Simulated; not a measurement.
# TaO3: one candidate structure, part 2 of 4

Aim: relax TaO3 from this start, Ni3Sn (D0_19) type (P6_3/mmc, No. 194), and see where it ends.

DFT r2SCAN, scalar-relativistic, plane waves, PAW. Earlier steps stand in the parts before.

### 3 A loose first relaxation (candidate A)

File input.yaml:

```yaml
crystal:
  lattice:
    - [5.6480772571, 0.0, 0.0]
    - [-2.8240386285, 4.8913783871, 0.0]
    - [0.0, 0.0, 4.5334534537]
  atoms:
    - { symbol: Ta, position: [0.3333333333, 0.6666666667, 0.25], spin: 1.2 }
    - { symbol: Ta, position: [0.6666666667, 0.3333333333, 0.75], spin: 1.2 }
    - { symbol: O, position: [0.833, 0.666, 0.25], spin: -0.94 }
    - { symbol: O, position: [0.167, 0.833, 0.75], spin: -0.94 }
    - { symbol: O, position: [0.334, 0.167, 0.25], spin: -0.94 }
    - { symbol: O, position: [0.167, 0.334, 0.75], spin: -0.94 }
    - { symbol: O, position: [0.833, 0.167, 0.25], spin: -0.94 }
    - { symbol: O, position: [0.666, 0.833, 0.75], spin: -0.94 }
basis:
  ecutwfc: 500
kpoints:
  mp_grid: { grid: [6, 6, 4] }
hamiltonian:
  xc: r2scan
scf:
  occupations: { method: gaussian, width: 0.1 }
  lower_state_search: "off"
output:
  forces: true
  stress: true
  eigenvalues: true
  populations: true
magnetization:
  spin_polarized: true
relax:
  adjacent_minimum: "off"
  f_tol: 0.04
  max_steps: 70
  cell: { stress_tol: 0.4 }
```

Launch:

```bash
$ dft run input.yaml --threads 1 --pin off --max-ram 3072MiB --backend cpu --events-out ev --progress --plain --runs-dir out
```

Log:

```text
Warning: RAYON_NUM_THREADS=1 ignored (pool sized by the plan → 1); use --threads N
Engine: dft, aarch64-unknown-linux-gnu
Pseudopotentials: kind: paw
Pseudopotential: Ta, paw, valence charge 13, recommended cutoff 500 eV (meta_gga), Ta.paw
Pseudopotential: O, paw, valence charge 6, recommended cutoff 500 eV (meta_gga), O.paw
Functional definition: r2SCAN
  parameter k0 = 0.174
  parameter k1 = 0.065
  parameter a1 = 4.9479
  exchange = r2scan_x(k0 = k0, k1 = k1, a1 = a1)
  correlation = r2scan_c
Crystal: 8 atoms, lattice volume = 125.245 Å³
Basis set: ecut = 500 eV, 3179 PW (Γ), exchange–correlation on 180×180×144 points (64 copies of the dense FFT grid, shifted against one another)
Bands: 44, of which v1, the nominal top of the filled ones, is band 31 counted from 1 (30 counted from 0)
Symmetry: 24 space group operations
Space group: P63/mmc (ITA 194), of the structure as read, at distance tolerance 5.0e-5 Å
Magnetic group: BNS 194.263 (UNI 1493), of the structure as read, at distance tolerance 5.0e-5 Å
k-points: 21 of 144
Non-local potential: Ta, projectors of the file, l = 0: 3, l = 1: 2, l = 2: 2, l = 3: 1
Non-local potential: O, projectors of the file, l = 0: 2, l = 1: 2, l = 2: 1
PAW form: soft (Blöchl's): semilocal exchange-correlation on the pseudo side does not see the compensation charge
PAW frozen core: Ta, regenerated for the run's functional (the file was generated under x = pbe(κ = 0.804, μ = 0.2195149727645171), c = pbe(β = 0.06672455060314922))
PAW frozen core: O, regenerated for the run's functional (the file was generated under x = pbe(κ = 0.804, μ = 0.2195149727645171), c = pbe(β = 0.06672455060314922))
PAW one-centre angular grid: Ta, 590 points (default); XC on 160 Gauss nodes
PAW one-centre angular grid: O, 302 points (default); XC on 160 Gauss nodes
Initial density: superposition of atomic densities (chi_scale 0.1, normalization cell, long waves kept (reshape's long-wave potential 0.08 eV rms))
Starting moments: Σ|m| = 8.04 μB on 8 of 8 sites
Initial wavefunctions: pseudopotential atomic-orbital guess
Functional: x = r2scan, c = r2scan; τ floored in thin density (d = 2e-4 eV/Å³)
SCF iter   1: F=-23269.971482 eV  HF=-23279.006500 eV  |F-HF|=9.04e0  |Δ(HF+E_count)|=         —  Δρ=5.18e-2 (↑5.18e-2 ↓4.58e-2)  dr2=1.14e1  dr2_τ=1.78e-1  dr2_m=4.02e-1  M=-2.000 μB ∫|m|=8.729 μB  β_m=1.00  ethr=3.10e-3  ⟨swp⟩=5.2  Hψ=7231  notcnv=0
preconditioner: auto → Kerker (q_TF=auto, 2.427 Å⁻¹)  [metal: Δε(μ)=0.022 eV  Ē_g=7.906 eV  σ=0.100 eV  W_gap=0.12  n_scr=26 (ndim 8)  ℏωp=22.5 eV  f_vac=0.004  D(μ)=4.15/eV (n_scr^D=26)]
spin=Collinear: Kerker preconditioning applied to the charge; magnetization (m = ρ↑ − ρ↓) channel mixes plain (no charge-response kernel on spin).
SCF iter   2: F=-23278.324460 eV  HF=-23278.957361 eV  |F-HF|=6.33e-1  |Δ(HF+E_count)|=   4.91e-2  Δρ=2.32e-2 (↑2.32e-2 ↓1.28e-2)  dr2=1.71e0  dr2_τ=1.82e-1  dr2_m=1.31e-1  M=-2.000 μB ∫|m|=7.434 μB  β_m=0.30  ethr=3.10e-3  ⟨swp⟩=2.0  Hψ=3757  notcnv=0  defer=161  κ⁻¹=1.0e0(r=1)
SCF iter   3: F=-23279.173525 eV  HF=-23278.991728 eV  |F-HF|=1.82e-1  |Δ(HF+E_count)|=   3.44e-2  Δρ=1.34e-2 (↑1.34e-2 ↓1.10e-2)  dr2=4.39e-1  dr2_τ=2.65e-2  dr2_m=2.80e-2  M=-2.000 μB ∫|m|=7.931 μB  β_m=0.30  ethr=2.76e-3  ⟨swp⟩=2.0  Hψ=2228  notcnv=0  defer=165  κ⁻¹=1.3e-3(r=2)
SCF iter   4: F=-23279.214714 eV  HF=-23279.191269 eV  |F-HF|=2.34e-2  |Δ(HF+E_count)|=   2.00e-1  Δρ=6.33e-3 (↑4.40e-3 ↓6.33e-3)  dr2=4.38e-2  dr2_τ=1.35e-3  dr2_m=2.33e-2  M=-2.000 μB ∫|m|=7.921 μB  β_m=0.30  ethr=7.09e-4  ⟨swp⟩=2.5  Hψ=3064  notcnv=0  defer=165  κ⁻¹=9.1e-5(r=3)
SCF iter   5: F=-23279.246944 eV  HF=-23279.216379 eV  |F-HF|=3.06e-2  |Δ(HF+E_count)|=   2.51e-2  Δρ=4.82e-3 (↑3.48e-3 ↓4.82e-3)  dr2=1.04e-2  dr2_τ=1.01e-3  dr2_m=1.73e-2  M=-2.000 μB ∫|m|=8.066 μB  β_m=1.00  ethr=7.06e-5  ⟨swp⟩=1.6  Hψ=2244  notcnv=0  defer=159  κ⁻¹=1.9e-5(r=4)
SCF iter   6: F=-23279.256197 eV  HF=-23279.239659 eV  |F-HF|=1.65e-2  |Δ(HF+E_count)|=   2.33e-2  Δρ=3.27e-3 (↑3.27e-3 ↓7.91e-4)  dr2=1.20e-2  dr2_τ=2.95e-4  dr2_m=3.83e-3  M=-2.000 μB ∫|m|=8.183 μB  β_m=1.00  ethr=1.68e-5  ⟨swp⟩=2.0  Hψ=3461  notcnv=0  defer=172  κ⁻¹=1.3e-6(r=5)
SCF iter   7: F=-23279.259272 eV  HF=-23279.249884 eV  |F-HF|=9.39e-3  |Δ(HF+E_count)|=   1.02e-2  Δρ=2.76e-3 (↑2.76e-3 ↓6.44e-4)  dr2=1.50e-2  dr2_τ=1.66e-4  dr2_m=1.52e-3  M=-2.000 μB ∫|m|=8.271 μB  β_m=1.00  ethr=1.68e-5  ⟨swp⟩=2.4  Hψ=2813  notcnv=0  defer=168  κ⁻¹=5.3e-7(r=6)
SCF iter   8: F=-23279.264245 eV  HF=-23279.257896 eV  |F-HF|=6.35e-3  |Δ(HF+E_count)|=   8.01e-3  Δρ=2.11e-3 (↑2.11e-3 ↓7.30e-4)  dr2=1.11e-2  dr2_τ=7.41e-5  dr2_m=6.54e-4  M=-2.000 μB ∫|m|=8.328 μB  β_m=1.00  ethr=1.68e-5  ⟨swp⟩=1.8  Hψ=2333  notcnv=0  defer=168  κ⁻¹=2.3e-7(r=7)
SCF iter   9: F=-23279.270055 eV  HF=-23279.263408 eV  |F-HF|=6.65e-3  |Δ(HF+E_count)|=   5.51e-3  Δρ=1.24e-3 (↑1.24e-3 ↓5.03e-4)  dr2=3.72e-3  dr2_τ=2.79e-5  dr2_m=1.97e-4  M=-2.000 μB ∫|m|=8.348 μB  β_m=1.00  ethr=1.68e-5  ⟨swp⟩=1.6  Hψ=2044  notcnv=0  defer=167  κ⁻¹=8.3e-8(r=8)
SCF iter  10: F=-23279.272404 eV  HF=-23279.267400 eV  |F-HF|=5.00e-3  |Δ(HF+E_count)|=   3.99e-3  Δρ=4.30e-4 (↑4.30e-4 ↓3.32e-4)  dr2=5.36e-4  dr2_τ=1.73e-5  dr2_m=6.59e-5  M=-2.000 μB ∫|m|=8.350 μB  β_m=1.20  ethr=6.00e-6  ⟨swp⟩=2.2  Hψ=2503  notcnv=0  defer=167
Mixer restart at iter 10: flushing history
spin-set hold released at iteration 10 (site moments contracting): the magnetisation degrees of freedom join the quasi-Newton model from the next iteration; the mixer history was flushed
SCF iter  11: F=-23279.273110 eV  HF=-23279.269928 eV  |F-HF|=3.18e-3  |Δ(HF+E_count)|=   2.53e-3  Δρ=2.99e-4 (↑2.99e-4 ↓1.22e-4)  dr2=1.47e-4  dr2_τ=5.32e-6  dr2_m=2.94e-5  M=-2.000 μB ∫|m|=8.358 μB  β_m=1.20  ethr=8.65e-7  ⟨swp⟩=2.0  Hψ=2526  notcnv=0  defer=167  κ⁻¹=1.0e0(r=1)
SCF iter  12: F=-23279.273370 eV  HF=-23279.271803 eV  |F-HF|=1.57e-3  |Δ(HF+E_count)|=   1.87e-3  Δρ=3.03e-4 (↑3.03e-4 ↓1.27e-4)  dr2=2.07e-4  dr2_τ=2.00e-6  dr2_m=1.78e-5  M=-2.000 μB ∫|m|=8.372 μB  β_m=1.20  ethr=2.37e-7  ⟨swp⟩=2.0  Hψ=2704  notcnv=0  defer=167  κ⁻¹=1.2e-1(r=2)
SCF iter  13: F=-23279.273347 eV  HF=-23279.271633 eV  |F-HF|=1.71e-3  |Δ(HF+E_count)|=   1.70e-4  Δρ=3.05e-4 (↑3.05e-4 ↓1.25e-4)  dr2=2.03e-4  dr2_τ=2.09e-6  dr2_m=1.91e-5  M=-2.000 μB ∫|m|=8.370 μB  β_m=1.20  ethr=2.37e-7  ⟨swp⟩=1.0  Hψ=1805  notcnv=0  defer=167  κ⁻¹=2.0e-4(r=3)
SCF iter  14: F=-23279.273486 eV  HF=-23279.272360 eV  |F-HF|=1.13e-3  |Δ(HF+E_count)|=   7.27e-4  Δρ=2.45e-4 (↑2.45e-4 ↓1.14e-4)  dr2=1.41e-4  dr2_τ=7.79e-7  dr2_m=9.58e-6  M=-2.000 μB ∫|m|=8.377 μB  β_m=1.20  ethr=2.37e-7  ⟨swp⟩=2.0  Hψ=2410  notcnv=0  defer=167  κ⁻¹=1.4e-4(r=4)
SCF iter  15: F=-23279.273689 eV  HF=-23279.273632 eV  |F-HF|=5.69e-5  |Δ(HF+E_count)|=   1.27e-3  Δρ=9.30e-5 (↑9.30e-5 ↓5.85e-5)  dr2=3.57e-5  dr2_τ=2.80e-7  dr2_m=1.28e-6  M=-2.000 μB ∫|m|=8.395 μB  β_m=1.20  ethr=2.27e-7  ⟨swp⟩=2.0  Hψ=2836  notcnv=0  defer=167  κ⁻¹=1.2e-4(r=5)
SCF iter  16: F=-23279.273775 eV  HF=-23279.273606 eV  |F-HF|=1.69e-4  |Δ(HF+E_count)|=   2.60e-5  Δρ=8.28e-5 (↑8.28e-5 ↓4.76e-5)  dr2=9.27e-6  dr2_τ=2.26e-7  dr2_m=1.82e-6  M=-2.000 μB ∫|m|=8.409 μB  β_m=1.20  ethr=5.76e-8  ⟨swp⟩=2.5  Hψ=3060  notcnv=0  defer=171  κ⁻¹=1.2e-4(r=6)
SCF iter  17: F=-23279.273800 eV  HF=-23279.273761 eV  |F-HF|=3.98e-5  |Δ(HF+E_count)|=   1.55e-4  Δρ=6.39e-5 (↑6.39e-5 ↓2.78e-5)  dr2=6.41e-6  dr2_τ=9.87e-8  dr2_m=6.67e-7  M=-2.000 μB ∫|m|=8.402 μB  β_m=1.20  ethr=1.49e-8  ⟨swp⟩=2.0  Hψ=2671  notcnv=0  defer=173  κ⁻¹=1.1e-4(r=7)
SCF iter  18: F=-23279.273806 eV  HF=-23279.273779 eV  |F-HF|=2.73e-5  |Δ(HF+E_count)|=   1.84e-5  Δρ=2.27e-5 (↑2.27e-5 ↓1.65e-5)  dr2=9.73e-7  dr2_τ=4.05e-8  dr2_m=2.97e-7  M=-2.000 μB ∫|m|=8.390 μB  β_m=1.20  ethr=1.03e-8  ⟨swp⟩=3.0  Hψ=3355  notcnv=0  defer=173  κ⁻¹=1.0e-4(r=8)
SCF iter  19: F=-23279.273809 eV  HF=-23279.273798 eV  |F-HF|=1.06e-5  |Δ(HF+E_count)|=   1.92e-5  Δρ=1.92e-5 (↑1.92e-5 ↓1.10e-5)  dr2=9.03e-7  dr2_τ=2.62e-8  dr2_m=1.56e-7  M=-2.000 μB ∫|m|=8.393 μB  β_m=1.20  ethr=1.57e-9  ⟨swp⟩=2.0  Hψ=2629  notcnv=0  defer=175  κ⁻¹=2.8e-4(r=8)
SCF iter  20: F=-23279.273811 eV  HF=-23279.273811 eV  |F-HF|=4.48e-7  |Δ(HF+E_count)|=   1.26e-5  Δρ=4.78e-6 (↑4.78e-6 ↓4.65e-6)  dr2=8.70e-8  dr2_τ=1.55e-9  dr2_m=7.87e-9  M=-2.000 μB ∫|m|=8.395 μB  β_m=1.20  ethr=1.61e-10  ⟨swp⟩=8.7  Hψ=8394  notcnv=0  κ⁻¹=2.1e-4(r=8)
SCF iter  21: F=-23279.273811 eV  HF=-23279.273811 eV  |F-HF|=7.18e-8  |Δ(HF+E_count)|=   4.69e-7  Δρ=2.56e-6 (↑2.29e-6 ↓2.56e-6)  dr2=2.24e-8  dr2_τ=4.46e-10  dr2_m=6.90e-10  M=-2.000 μB ∫|m|=8.396 μB  ethr=1.40e-10  ⟨swp⟩=4.7  Hψ=6242  notcnv=0
SCF 1 converged in 21 iterations: F = -23279.273811 eV  dr2 = 2.24e-8
relax step   1: F+E_penalty+E_count = -23279.27381137 eV  Δ(F+E_penalty+E_count) = +0.000e0 eV  max|allowed force component| = 2.344e0 eV/Å  Δτ_max = 0.0000 Å  P = -45.267 GPa  Ω = 125.245 Å³  (21 SCF iters, dr2 threshold 1.00e-7 eV, accepted)
[... from here on, the SCF cycles and remarks between the steps are left out ...]
relax step   2: F+E_penalty+E_count = -23285.79678584 eV  Δ(F+E_penalty+E_count) = -6.523e0 eV  max|allowed force component| = 2.113e0 eV/Å  Δτ_max = 0.0825 Å  P = -52.448 GPa  Ω = 107.735 Å³  energy of the carried Pulay correction = +6.704e-3 eV  (12 SCF iters, dr2 threshold 8.00e-7 eV, accepted)
relax step   3: F+E_penalty+E_count = -23291.14366803 eV  Δ(F+E_penalty+E_count) = -5.347e0 eV  max|allowed force component| = 1.285e0 eV/Å  Δτ_max = 0.0568 Å  P = -49.654 GPa  Ω = 93.145 Å³  energy of the carried Pulay correction = +1.311e-2 eV  (11 SCF iters, dr2 threshold 8.00e-7 eV, accepted)
relax step   4: F+E_penalty+E_count = -23294.48409771 eV  Δ(F+E_penalty+E_count) = -3.340e0 eV  max|allowed force component| = 4.645e-1 eV/Å  Δτ_max = 0.0239 Å  P = -36.156 GPa  Ω = 81.864 Å³  energy of the carried Pulay correction = +1.869e-2 eV  (11 SCF iters, dr2 threshold 8.00e-7 eV, accepted)
relax step   5: F+E_penalty+E_count = -23296.15525573 eV  Δ(F+E_penalty+E_count) = -1.671e0 eV  max|allowed force component| = 1.390e-2 eV/Å  Δτ_max = 0.0295 Å  P = -0.864 GPa  Ω = 69.069 Å³  energy of the carried Pulay correction = +2.579e-2 eV  (11 SCF iters, dr2 threshold 8.00e-7 eV, accepted)
relax step   6: F+E_penalty+E_count = -23296.16127153 eV  Δ(F+E_penalty+E_count) = -6.016e-3 eV  max|allowed force component| = 9.228e-2 eV/Å  Δτ_max = 0.0001 Å  P = +0.013 GPa  Ω = 68.786 Å³  energy of the carried Pulay correction = +2.596e-2 eV  (6 SCF iters, dr2 threshold 8.00e-7 eV, accepted)
relax step   7: F+E_penalty+E_count = -23296.16745269 eV  Δ(F+E_penalty+E_count) = -6.181e-3 eV  max|allowed force component| = 2.521e-2 eV/Å  Δτ_max = 0.0120 Å  P = +0.640 GPa  Ω = 68.215 Å³  energy of the carried Pulay correction = +2.629e-2 eV  (8 SCF iters, dr2 threshold 8.00e-7 eV, accepted)
relax step   8: F+E_penalty+E_count = -23296.16792429 eV  Δ(F+E_penalty+E_count) = -4.716e-4 eV  max|allowed force component| = 4.709e-4 eV/Å  Δτ_max = 0.0025 Å  P = -0.026 GPa  Ω = 68.428 Å³  energy of the carried Pulay correction = +2.617e-2 eV  (6 SCF iters, dr2 threshold 8.00e-7 eV, accepted)
relax step   9: F+E_penalty+E_count = -23296.13361701 eV  Δ(F+E_penalty+E_count) = +3.431e-2 eV  max|allowed force component| = 6.366e-3 eV/Å  Δτ_max = 0.0000 Å  P = +0.031 GPa  Ω = 68.428 Å³  stress off target by 4.59e-2 GPa  SCF on the basis re-selected at this cell (its energy is not comparable with the rows above)  (8 SCF iters)
basis re-selected at this cell: Δ(F+E_penalty+E_count) = +3.431e-2 eV, ΔP = +0.057 GPa vs the last step (what re-selecting the basis moved, of the pressure what is left beyond the Pulay correction that the steps carried, after the strain that the cell walked since its last selection, with what the two solves' SCF thresholds leave and, on support functions, any second-order correction that the steps lacked; it is no measure of the basis error at this ecutwfc). The dense FFT grid was sized anew with the basis: this SCF ran on 36×36×27 points, the steps before it on 45×45×36, so part of this shift can come from that change (see relax.cell in the input reference). This SCF's stress stands 4.59e-2 GPa from its target on what of the cell is left free (relax.cell.stress_tol is 4.00e-1 GPa) and its largest allowed force component is 6.37e-3 eV/Å (relax.f_tol is 4.00e-2 eV/Å): within both
SCF converged after 8 iterations
Stability not checked: this state was not tested for a lower state beside it, because the mixer in use, unlike msr1, does not test its closes by its own steps (another_mixer; see scf.mixing.algorithm and scf.lower_state_search)
Magnetization: -2.0000 μB (30.0000 up, 32.0000 down)
Absolute magnetization: 2.5430 μB (∫|ρ↑−ρ↓|, with the PAW one-centre terms)
Spin contamination: 0.0392 ħ² per cell (⟨S²⟩ above its minimum at these occupations)
Per-site moments (μB) at R_I (Å): [(0.07040021783602234, 0.9165585603134682), (0.07040021783602234, 0.9165585603134682), (-0.36732393655097084, 0.878360020959863), (-0.3673239365509712, 0.878360020959863), (-0.36732393655097056, 0.8783600209598624), (-0.367323936550971, 0.8783600209598629), (-0.367323936550971, 0.8783600209598624), (-0.3673239365509704, 0.8783600209598629)]
Free energy (F): -23296.133617 eV
Harris-Foulkes:  -23296.133617 eV  (|F-HF|=4.73e-10)
Internal energy: -23296.126773 eV  (E = F + TS)
E sigma→0 (E₀):  -23296.130195 eV
Entropy (-TS):   -0.006844 eV (-0.856 meV/atom)
Fermi energy:    15.247776 eV
--- Per-component energies (eV) ---
  E_band       = -164.047816
  E_kinetic    = 1784.305185
  E_local      = -2339.739868  (includes V_loc(G=0)·N_el)
  E_nonlocal   = 312.011188
  E_hartree    = 774.754241
  E_xc         = -848.398974
  E_vxc        = -1074.867914  (∫ρ·V_xc dr)
  E_paw        = -17800.918385  (= ΣΔE_a)
  E_vpaw       = -456.469873  (= ΣTr[D̂ρ^β])
  E_aug_tail   = 0.005760  (compensation charges beyond the density's cutoff)
  E_vtau       = 61.199177  (kinetic-family band-sum trace: ∫τ·v_τ [+ j·A + Jᵃ·Aᵃ] dr)
  E_ewald      = -5176.441714
  E_core_change = -1.704206  (= ΣΔE_core)
  E_smearing   = -0.006844  (= −TS)
  E_closure    = -0.000000  (closes the sum)
  Σ components = -23296.133617   (vs F -23296.133617, Δ=0.00e0)
--- Forces (eV/Å), atoms counted from 1 ---
  atom   1  Ta     0.00000000     0.00000000     0.00000000
  atom   2  Ta     0.00000000     0.00000000     0.00000000
  atom   3  O      0.00000000     0.00636600     0.00000000
  atom   4  O     -0.00551312     0.00318300     0.00000000
  atom   5  O     -0.00551312    -0.00318300     0.00000000
  atom   6  O     -0.00000000    -0.00636600     0.00000000
  atom   7  O      0.00551312    -0.00318300     0.00000000
  atom   8  O      0.00551312     0.00318300     0.00000000
  max |Σ_I F_I| component: 8.67e-19 eV/Å
--- Stress (GPa, compression-positive) ---
        0.045883      -0.000000       0.000000
       -0.000000       0.045883       0.000000
        0.000000       0.000000       0.002656
  P = ⅓ Tr σ = 0.0315 GPa (0.315 kbar)
--- Band table (eV; the first three rows and the last of 42) ---
  k-point 0 ↑: bands = ["-56.3778", "-56.3482", "-22.1957", "-22.1957", "-22.0224", "-21.9952", "-21.9952", "-21.8345", "-7.1156", "-4.6601", "-3.5539", "-3.5539", "-2.2659", "-2.2659", "7.5099", "8.7355", "9.7097", "9.7097", "9.9434", "9.9471", "9.9471", "10.4440", "10.4440", "10.7394", "10.7394", "12.8832", "14.0954", "15.2465", "15.7909", "15.7909", "16.3213", "16.3213", "17.3362", "17.3362", "18.2798", "18.4165", "18.4165", "19.3164", "20.0663", "20.0663", "20.7968", "20.7968", "24.2304", "26.2141"]
[... 3 lines left out ...]
--- Relaxed structure (8 steps of the walk, 8 accepted, 1 SCFs on fresh bases) ---
  F+E_penalty+E_count = -23296.13361701 eV   max|allowed force component| = 6.366e-3 eV/Å   (the final SCF, on the basis selected at the relaxed cell)
  cell:  # Å, volume = 68.4277 Å³
    - [4.620061323111147, -2.361341872637308e-11, 0.0]
    - [-2.310030661535124, 4.001090472868006, 0.0]
    - [0.0, 0.0, 3.7017395500434933]
  atoms:
    - { symbol: Ta, position: [0.3333333333333333, 0.6666666666666667, 0.25] }
    - { symbol: Ta, position: [0.6666666666666667, 0.33333333333333337, 0.7500000000000001] }
    - { symbol: O, position: [0.8202979338475862, 0.6405958676951726, 0.25] }
    - { symbol: O, position: [0.1797020661524137, 0.8202979338475863, 0.7500000000000001] }
    - { symbol: O, position: [0.3594041323048275, 0.17970206615241371, 0.25] }
    - { symbol: O, position: [0.17970206615241371, 0.3594041323048275, 0.7500000000000001] }
    - { symbol: O, position: [0.8202979338475861, 0.17970206615241374, 0.25] }
    - { symbol: O, position: [0.6405958676951725, 0.8202979338475862, 0.7500000000000001] }
--- Löwdin populations: 8 sites ---
  site symbol       q [e]    m [muB]
     0     Ta     11.2625     0.1567
     1     Ta     11.2625     0.1567
     2      O      6.5309    -0.3892
     3      O      6.5309    -0.3892
     4      O      6.5309    -0.3892
     5      O      6.5309    -0.3892
     6      O      6.5309    -0.3892
     7      O      6.5309    -0.3892
  spilling = 0.004671 (of n_electrons = 62.000000)
```

Run time: 5.6 min. Hardware: 1 thread of Arm Neoverse V2, shared host; peak memory 0.85 GiB.

Relaxation path:

| step | E - E(step 1) (eV/cell) | largest force component (eV/Å) | pressure (GPa) | volume (Å³) |
| --- | --- | --- | --- | --- |
| 1 | 0.0000 | 2.3440 | -45.27 | 125.25 |
| 2 | -6.5230 | 2.1132 | -52.45 | 107.74 |
| 3 | -11.8699 | 1.2851 | -49.65 | 93.15 |
| 4 | -15.2103 | 0.4645 | -36.16 | 81.86 |
| 5 | -16.8814 | 0.0139 | -0.86 | 69.07 |
| 6 | -16.8875 | 0.0923 | 0.01 | 68.79 |
| 7 | -16.8936 | 0.0252 | 0.64 | 68.22 |
| 8 | -16.8941 | 0.0005 | -0.03 | 68.43 |
| 9 | -16.8598 | 0.0064 | 0.03 | 68.43 |

Step 1 is the start. Step 9 repeats the geometry before it on a plane-wave basis chosen anew for that cell, so its energy need not be comparable with the rows above.

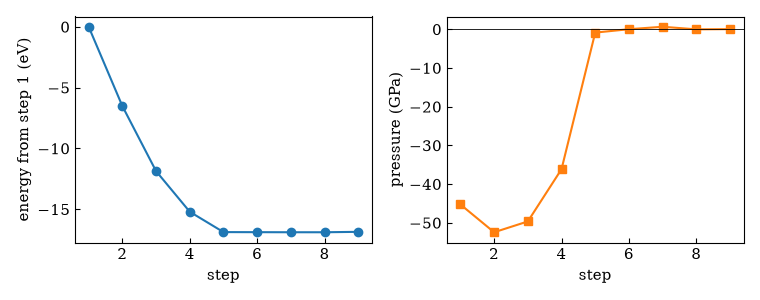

Energy and pressure along the relaxation.

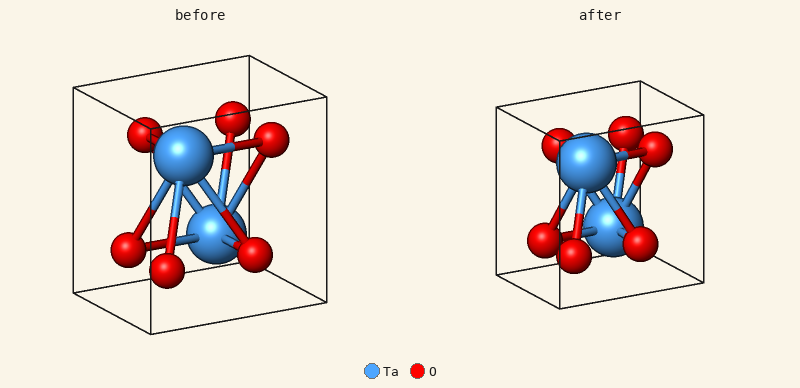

The structure before (left) and after (right) the relaxation, drawn at the same scale.

|  | before | after | change |
| --- | --- | --- | --- |
| a (Å) | 5.648 | 4.620 | -18.2 % |
| b (Å) | 5.648 | 4.620 | -18.2 % |
| c (Å) | 4.533 | 3.702 | -18.3 % |
| volume (Å³/atom) | 15.66 | 8.55 | -45.4 % |
| shortest distance (Å) | 2.790 | 2.129 | -23.7 % |
| space group (0.01 Å) | P6_3/mmc | P6_3/mmc | same |

The run keeps the 24 symmetry operations of the start, so it could not have lowered the symmetry.

Site by site:

```csv
atom,moment in the atom's sphere (μB),Löwdin electrons
Ta1,0.07,11.26
Ta2,0.07,11.26
O3,-0.37,6.53
O4,-0.37,6.53
O5,-0.37,6.53
O6,-0.37,6.53
O7,-0.37,6.53
O8,-0.37,6.53
```

The Löwdin counts miss 0.29 of the 62 electrons, which the atomic orbitals do not span, so they are no charges.

(Continued in part 3 of 4.)
